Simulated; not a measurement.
# Run report: Eu7YAl8Au8, single-point calculation (part 1 of 2)

Eu7YAl8Au8 (24 atoms in the cell), computed with DFT PBEsol, scalar-relativistic, plane waves, PAW, spin-polarised.

The structure derives from a Materials Project entry. It belongs to a series of runs on one base structure; here: search for the state of the open shells. Figures and captions count atoms from 1; the log counts them from 0 in places.

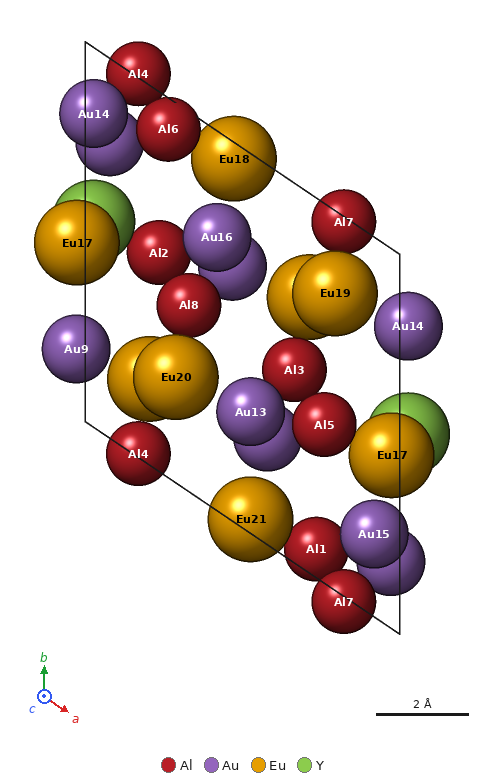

Fig. 1: The structure as given in the input (spheres-only view of the cell of the calculation, along the c axis; atoms are numbered from 1 in the order of the input). An atom can appear more than once, as a periodic image.

**Input file**
```yaml
crystal:
  lattice:
    - [7.3652215155, 4.5495411387, 0.0]
    - [-7.3652215155, 4.5495411387, 0.0]
    - [0.0, -4.5495411387, 7.6622599527]
  atoms:
    - { symbol: Al, position: [0.7351465622, 0.075638388, 0.0674013496] }
    - { symbol: Al, position: [0.2353195585, 0.5767043035, 0.0703215702] }
    - { symbol: Al, position: [0.6653312772, 0.5089849997, 0.4310568672] }
    - { symbol: Al, position: [0.1694136106, 0.010362071, 0.4260501927] }
    - { symbol: Al, position: [0.7600334115, 0.4175512858, 0.9244994772] }
    - { symbol: Al, position: [0.2646724597, 0.9174824888, 0.9305763079] }
    - { symbol: Al, position: [0.8221951579, 0.9864275236, 0.5638981189] }
    - { symbol: Al, position: [0.329908653, 0.4903845113, 0.5731899258] }
    - { symbol: Au, position: [0.971753945, 0.1752833082, 0.3958753721] }
    - { symbol: Au, position: [0.4683427975, 0.6709492972, 0.3878529611] }
    - { symbol: Au, position: [0.5799227799, 0.2838008607, 0.1072484146] }
    - { symbol: Au, position: [0.0787219823, 0.7804550268, 0.1059692307] }
    - { symbol: Au, position: [0.526273732, 0.3206206786, 0.603961236] }
    - { symbol: Au, position: [0.0274345303, 0.8262291678, 0.6080332175] }
    - { symbol: Au, position: [0.9189274179, 0.2181383013, 0.8940735408] }
    - { symbol: Au, position: [0.4193356619, 0.7194632234, 0.8921956387] }
    - { symbol: Eu, position: [0.9739727833, 0.4564664244, 0.6831271957], spin: -6.0 }
    - { symbol: Eu, position: [0.4729450112, 0.9568432165, 0.6809631255], spin: -6.0 }
    - { symbol: Eu, position: [0.7940111527, 0.7818466402, 0.8230526335], spin: -6.0 }
    - { symbol: Eu, position: [0.2882942615, 0.2783535887, 0.8136811674], spin: -6.0 }
    - { symbol: Eu, position: [0.5258329581, 0.0369092748, 0.3205515511], spin: 6.0 }
    - { symbol: "Y", position: [0.0268009277, 0.5417140746, 0.3170057135] }
    - { symbol: Eu, position: [0.7135059382, 0.7271030716, 0.1849490883], spin: 6.0 }
    - { symbol: Eu, position: [0.2061538391, 0.2277127654, 0.1821292404], spin: 6.0 }
basis:
  ecutwfc: 420
kpoints:
  mp_grid: { grid: [1, 1, 1], shift: [0.0, 0.0, 0.0] }
hamiltonian:
  xc: pbesol
scf:
  occupations: { method: gaussian, width: 0.05 }
output:
  forces: true
  stress: true
  eigenvalues: true
  populations: true
magnetization:
  spin_polarized: true
```

Machine: 8 threads of Arm Neoverse V2, 24 GiB of memory available, shared host.

Launched with:
```bash
dft run input.yaml --threads 8 --pin off --max-ram 14336MiB --backend cpu --events-out ev --progress --plain --runs-dir out
```

**Log**
```
Warning: where an SCF of this run starts from atoms to list the orders of its open shells, Eu (sites 16, 17, 18, 19, from 0) starts with -6.32 μB on its 4f shell, in the place of the -6.00 μB that the deck gives it: an open f shell starts with all that it can hold by Hund's first rule. To start from spheres of the given moment, type scf.initial_density.shell_occupations: []
Warning: where an SCF of this run starts from atoms to list the orders of its open shells, Eu (sites 20, 22, 23, from 0) starts with 6.32 μB on its 4f shell, in the place of the 6.00 μB that the deck gives it: an open f shell starts with all that it can hold by Hund's first rule. To start from spheres of the given moment, type scf.initial_density.shell_occupations: []
Eu: projections on atomic orbitals take those of the free atom [Kr 4d10] 4f7 5s2 5p6 5d0 6s2, of charge +0.00 (hamiltonian.pseudopotentials.projection_atoms); the dataset's partial waves leave at most 1.0e-3 of an orbital's norm unspanned inside its sphere
Engine: dft, aarch64-unknown-linux-gnu
Pseudopotentials: kind: paw
Pseudopotential: Al, paw, valence charge 3, recommended cutoff 420 eV (normal), Al.paw
Pseudopotential: Au, paw, valence charge 19, recommended cutoff 420 eV (normal), Au.paw
Pseudopotential: Eu, paw, valence charge 17, recommended cutoff 420 eV (normal), Eu.paw
Pseudopotential: Y, paw, valence charge 11, recommended cutoff 420 eV (normal), Y.paw
Functional definition: PBEsol
  exchange = pbesol_x
  correlation = pbesol_c
Crystal: 24 atoms, lattice volume = 513.500 Å³
Basis set: ecut = 420 eV, 10031 PW (Γ), exchange–correlation on 120×120×120 points (8 copies of the dense FFT grid, shifted against one another)
Bands: 209, of which v1, the nominal top of the filled ones, is band 153 counted from 1 (152 counted from 0)
Symmetry: 1 space group operations
Space group: P1 (ITA 1), of the structure as read, at distance tolerance 8.0e-5 Å
Magnetic group: BNS 1.1 (UNI 1), of the structure as read, at distance tolerance 8.0e-5 Å
k-points: 1
Non-local potential: Al, projectors of the file, l = 0: 2, l = 1: 2, l = 2: 1
Non-local potential: Au, projectors of the file, l = 0: 3, l = 1: 2, l = 2: 2, l = 3: 1
Non-local potential: Eu, projectors of the file, l = 0: 3, l = 1: 2, l = 2: 2, l = 3: 3
Non-local potential: Y, projectors of the file, l = 0: 3, l = 1: 2, l = 2: 2, l = 3: 1
PAW form: soft (Blöchl's): semilocal exchange-correlation on the pseudo side does not see the compensation charge
PAW frozen core: Al, regenerated for the run's functional, and the local potential with it (the file was generated under x = pbe(κ = 0.804, μ = 0.2195149727645171), c = pbe(β = 0.06672455060314922))
PAW frozen core: Au, regenerated for the run's functional, and the local potential with it (the file was generated under x = pbe(κ = 0.804, μ = 0.2195149727645171), c = pbe(β = 0.06672455060314922))
PAW frozen core: Eu, regenerated for the run's functional, and the local potential with it (the file was generated under x = pbe(κ = 0.804, μ = 0.2195149727645171), c = pbe(β = 0.06672455060314922))
PAW frozen core: Y, regenerated for the run's functional, and the local potential with it (the file was generated under x = pbe(κ = 0.804, μ = 0.2195149727645171), c = pbe(β = 0.06672455060314922))
PAW one-centre angular grid: Al, 110 points (default); XC on 64 Gauss nodes
PAW one-centre angular grid: Au, 590 points (default); XC on 64 Gauss nodes
PAW one-centre angular grid: Eu, 590 points (default); XC on 64 Gauss nodes
PAW one-centre angular grid: Y, 590 points (default); XC on 64 Gauss nodes
Initial density: superposition of atomic densities (chi_scale 0.1, normalization cell, long waves kept (reshape's long-wave potential 0.04 eV rms))
Starting moments: Σ|m| = 42 μB on 7 of 24 sites
Initial wavefunctions: pseudopotential atomic-orbital guess
Functional: x = pbesol(κ = 0.804, μ = 0.12345679012345678), c = pbesol(β = 0.046)
SCF iter   1: F=—  HF=-172760.393978 eV  |F-HF|=—  |Δ(HF+E_count)|=         —  Δρ=9.84e-2 (↑9.61e-2 ↓9.84e-2)  dr2=3.38e2  dr2_m=4.26e0  M=-6.938 μB ∫|m|=48.834 μB  β_m=0.30  ethr=3.10e-3  ⟨swp⟩=6.0  Hψ=1630  notcnv=0  defer=3
Mixer restart at iter 1: flushing history
preconditioner: auto → Kerker (q_TF=auto, 2.503 Å⁻¹)  [metal: Δε(μ)=0.032 eV  Ē_g=8.809 eV  σ=0.050 eV  W_gap=0.34  n_scr=140 (ndim 8)  ℏωp=24.3 eV  f_vac=0.000  D(μ)=56.10/eV (n_scr^D=766)]
spin=Collinear: Kerker preconditioning applied to the charge; magnetization (m = ρ↑ − ρ↓) channel mixes plain (no charge-response kernel on spin).
SCF iter   2: F=—  HF=-172721.219136 eV  |F-HF|=—  |Δ(HF+E_count)|=    3.92e1  Δρ=3.62e-2 (↑3.50e-2 ↓3.62e-2)  dr2=4.02e1  dr2_m=1.21e0  M=-7.102 μB ∫|m|=48.197 μB  β_m=0.37  ethr=3.10e-3  ⟨swp⟩=4.0  Hψ=953  notcnv=0  defer=88
SCF iter   3: F=—  HF=-172716.776876 eV  |F-HF|=—  |Δ(HF+E_count)|=    4.44e0  Δρ=1.51e-2 (↑1.42e-2 ↓1.51e-2)  dr2=4.77e0  dr2_m=3.28e-1  M=-7.298 μB ∫|m|=48.427 μB  β_m=0.67  ethr=3.10e-3  ⟨swp⟩=3.0  Hψ=697  notcnv=0  defer=89
SCF iter   4: F=—  HF=-172717.556446 eV  |F-HF|=—  |Δ(HF+E_count)|=   7.80e-1  Δρ=5.79e-3 (↑5.68e-3 ↓5.79e-3)  dr2=9.48e-1  dr2_m=2.28e-2  M=-7.823 μB ∫|m|=49.146 μB  β_m=0.67  ethr=1.56e-3  ⟨swp⟩=3.0  Hψ=827  notcnv=0  defer=89
SCF iter   5: F=—  HF=-172717.339185 eV  |F-HF|=—  |Δ(HF+E_count)|=   2.17e-1  Δρ=2.94e-3 (↑2.94e-3 ↓2.92e-3)  dr2=3.06e-1  dr2_m=2.75e-3  M=-7.912 μB ∫|m|=49.314 μB  β_m=0.73  ethr=3.10e-4  ⟨swp⟩=2.0  Hψ=555  notcnv=0  defer=89
SCF iter   6: F=—  HF=-172717.295293 eV  |F-HF|=—  |Δ(HF+E_count)|=   4.39e-2  Δρ=1.00e-3 (↑1.00e-3 ↓1.00e-3)  dr2=2.09e-2  dr2_m=9.19e-4  M=-7.955 μB ∫|m|=49.337 μB  β_m=0.73  ethr=9.99e-5  ⟨swp⟩=2.0  Hψ=603  notcnv=0  defer=89
SCF iter   7: F=—  HF=-172717.289167 eV  |F-HF|=—  |Δ(HF+E_count)|=   6.13e-3  Δρ=3.73e-4 (↑3.66e-4 ↓3.73e-4)  dr2=4.02e-3  dr2_m=7.55e-5  M=-7.979 μB ∫|m|=49.399 μB  β_m=0.77  ethr=6.83e-6  ⟨swp⟩=2.0  Hψ=612  notcnv=0  defer=89
SCF iter   8: F=—  HF=-172717.288585 eV  |F-HF|=—  |Δ(HF+E_count)|=   5.82e-4  Δρ=2.34e-4 (↑1.52e-4 ↓2.34e-4)  dr2=9.24e-4  dr2_m=5.35e-5  M=-7.983 μB ∫|m|=49.406 μB  β_m=0.85  ethr=1.31e-6  ⟨swp⟩=2.0  Hψ=685  notcnv=0  defer=89
SCF iter   9: F=—  HF=-172717.288698 eV  |F-HF|=—  |Δ(HF+E_count)|=   1.13e-4  Δρ=1.14e-4 (↑1.02e-4 ↓1.14e-4)  dr2=2.21e-4  dr2_m=2.24e-5  M=-7.984 μB ∫|m|=49.403 μB  β_m=0.76  ethr=3.02e-7  ⟨swp⟩=2.0  Hψ=655  notcnv=0  defer=89
SCF iter  10: F=—  HF=-172717.288706 eV  |F-HF|=—  |Δ(HF+E_count)|=   8.06e-6  Δρ=6.65e-5 (↑3.75e-5 ↓6.65e-5)  dr2=8.35e-5  dr2_m=3.94e-6  M=-7.984 μB ∫|m|=49.402 μB  β_m=0.71  ethr=7.21e-8  ⟨swp⟩=2.0  Hψ=692  notcnv=0  defer=89
SCF iter  11: F=—  HF=-172717.297343 eV  |F-HF|=—  |Δ(HF+E_count)|=   8.64e-3  Δρ=1.51e-5 (↑1.28e-5 ↓1.51e-5)  dr2=5.10e-6  dr2_m=2.76e-7  M=-7.985 μB ∫|m|=49.401 μB  β_m=0.86  ethr=2.73e-8  ⟨swp⟩=2.0  Hψ=687  notcnv=0  defer=89
SCF iter  12: F=—  HF=-172717.297342 eV  |F-HF|=—  |Δ(HF+E_count)|=   5.90e-7  Δρ=7.09e-6 (↑7.09e-6 ↓5.18e-6)  dr2=8.19e-7  dr2_m=7.20e-8  M=-7.985 μB ∫|m|=49.401 μB  β_m=0.87  ethr=1.67e-9  ⟨swp⟩=2.0  Hψ=725  notcnv=0  defer=89
SCF iter  13: F=—  HF=-172717.297342 eV  |F-HF|=—  |Δ(HF+E_count)|=   1.50e-7  Δρ=6.65e-6 (↑5.67e-6 ↓6.65e-6)  dr2=4.49e-7  dr2_m=8.27e-8  M=-7.985 μB ∫|m|=49.402 μB  β_m=0.69  ethr=2.68e-10  ⟨swp⟩=2.0  Hψ=660  notcnv=0  defer=89
SCF iter  14: F=—  HF=-172717.297342 eV  |F-HF|=—  |Δ(HF+E_count)|=   7.28e-8  Δρ=2.30e-6 (↑1.83e-6 ↓2.30e-6)  dr2=9.31e-8  dr2_m=8.52e-9  M=-7.985 μB ∫|m|=49.402 μB  β_m=0.82  ethr=1.47e-10  ⟨swp⟩=2.0  Hψ=659  notcnv=0  defer=89
SCF iter  15: F=—  HF=-172717.297342 eV  |F-HF|=—  |Δ(HF+E_count)|=   6.07e-8  Δρ=7.70e-7 (↑7.70e-7 ↓7.54e-7)  dr2=1.51e-8  dr2_m=8.85e-10  M=-7.985 μB ∫|m|=49.402 μB  β_m=0.79  ethr=3.04e-11  ⟨swp⟩=2.0  Hψ=661  notcnv=0  defer=89
SCF iter  16: F=-172717.297342 eV  HF=-172717.297342 eV  |F-HF|=6.47e-8  |Δ(HF+E_count)|=   1.48e-9  Δρ=2.51e-6 (↑2.51e-6 ↓1.85e-6)  dr2=6.30e-8  dr2_m=1.08e-8  M=-7.985 μB ∫|m|=49.402 μB  ethr=4.95e-12  ⟨swp⟩=14.5  Hψ=2656  notcnv=0
SCF 1 converged in 16 iterations: F = -172717.297342 eV  dr2 = 6.30e-8
  greatest PAW one-centre occupation: 1.001 electrons in one spin orbital (limit 2), on the Au atom at site 13 (counted from 0), in its partial waves of l = 0
```

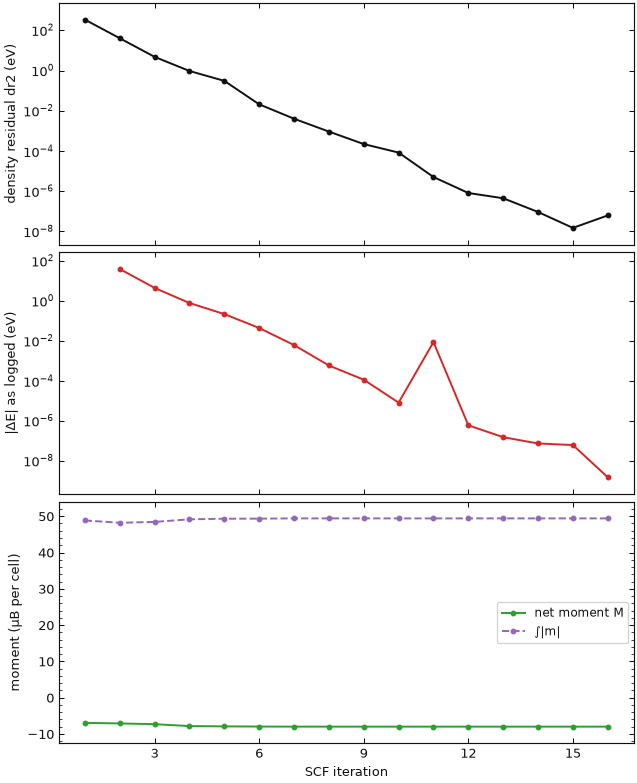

Fig. 2: Convergence of the self-consistent field: density residual dr2, size of the energy change and magnetic moment against the SCF iteration. The residual comes down, with one marked jump up, by a factor of about 4, at step 16. The net moment goes from −6.9 to −8.0 μB per cell.

```
WARN: an SCF from ferrimagnetic starting moments (0.00, 0.00, 0.00, 0.00, 0.00, 0.00, 0.00, 0.00, 0.00, 0.00, 0.00, 0.00, 0.00, 0.00, 0.00, 0.00, 6.56, -6.57, -6.56, -6.56, -6.56, 0.00, 6.57, -6.56 Bohr magnetons, atom by atom) was not made, by what the run has read of turns of its moments that order reads lower: the deck asks for what bars it, or types moments that do (magnetization.spin_polarized, in the input reference, names some of the keys), or the run goes by scf.lower_state_search: light, the default, which as a rule tries one only behind a close that has lost an order of both signs, or on which an open d or half-filled 4f shell of a PAW file has lost a moment that was set nearer to Hund's than to what is left; or, under a Hubbard U, one that names an f shell that the input leaves bare beside given moments, or a larger moment for a shell of low spin that is given one. standard, with a start from the atoms, tries one behind each close (in a relaxation, ahead of its steps or at their end). To set out from that order, type those moments (crystal.atoms[].spin; where shells were raised to Hund's moment, beside crystal.symmetry.detect: false) under scf.lower_state_search: light. The bands of the close that named these starting moments, or of the one ahead of a search that led to it (under cold or Methfessel-Paxton smearing those of the Gaussian ahead of it) read a cost of -78.41 meV for the turn to them, carried on from a small turn
SCF converged after 16 iterations
Magnetization: -7.9849 μB (149.0075 up, 156.9925 down)
Absolute magnetization: 49.4257 μB (∫|ρ↑−ρ↓|, with the PAW one-centre terms)
Spin contamination: 20.8405 ħ² per cell (⟨S²⟩ above its minimum at these occupations)
Per-site moments (μB) at R_I (Å): [(0.00855417628208525, 1.0912762991620502), (0.009027824290976162, 1.0887378929077693), (-0.016426262722210327, 1.096692670859435), (-0.014351888185909717, 1.0858808720618363), (-0.019558492283507638, 1.0929953634669947), (-0.026010674910642722, 1.0783891035585298), (-0.017316021653590398, 1.0863684848892414), (-0.03544476909986551, 1.0939090986810722), (-0.008168134856460433, 1.0942795886688206), (-0.008191405735848641, 1.0863684848892414), (-0.009646643328804438, 1.1054690269171228), (-0.009152744332157143, 1.0965304356470786), (-0.016649089798908206, 1.0858808720618363), (-0.015597869316847892, 1.104682253171849), (-0.0033972899431984832, 1.0929953634669947), (-0.0029049844622578524, 1.0783891035585298), (-6.687586469193999, 1.2420442306259527), (-6.6982506499616665, 1.2604154167440513), (-6.69853047789727, 1.2470606172553464), (-6.716664225954168, 1.271596074090351), (6.640474190594038, 1.242203101554467), (-0.10270399271190918, 1.260992323219464), (6.678925687309587, 1.2705437213369166), (6.670745613659603, 1.2412770450785156)]
Free energy (F): -172717.297342 eV
Harris-Foulkes:  -172717.297342 eV  (|F-HF|=6.47e-8)
Internal energy: -172717.268078 eV  (E = F + TS)
E sigma→0 (E₀):  -172717.282710 eV
Entropy (-TS):   -0.029264 eV (-1.219 meV/atom)
Fermi energy:    13.620366 eV
--- Per-component energies (eV) ---
  E_band       = -2533.421604
  E_kinetic    = 7821.619959
  E_local      = -34018.622023  (includes V_loc(G=0)·N_el)
  E_nonlocal   = 3986.648240
  E_hartree    = 14125.911903
  E_xc         = -3561.293053
  E_vxc        = -4084.547082  (∫ρ·V_xc dr)
  E_paw        = -126897.287586  (= ΣΔE_a)
  E_vpaw       = -4490.334920  (= ΣTr[D̂ρ^β])
  E_aug_tail   = 0.010907  (compensation charges beyond the density's cutoff)
  E_ewald      = -34181.141961
  E_core_change = 6.885535  (= ΣΔE_core)
  E_smearing   = -0.029264  (= −TS)
  E_closure    = -0.000000  (closes the sum)
  Σ components = -172717.297342   (vs F -172717.297342, Δ=0.00e0)
```

Cost: the PBEsol single point behind this (24 atoms in its input) took 7.1 s of wall time on 8 threads of Arm Neoverse V2. The machine was shared, and the program was a development build.
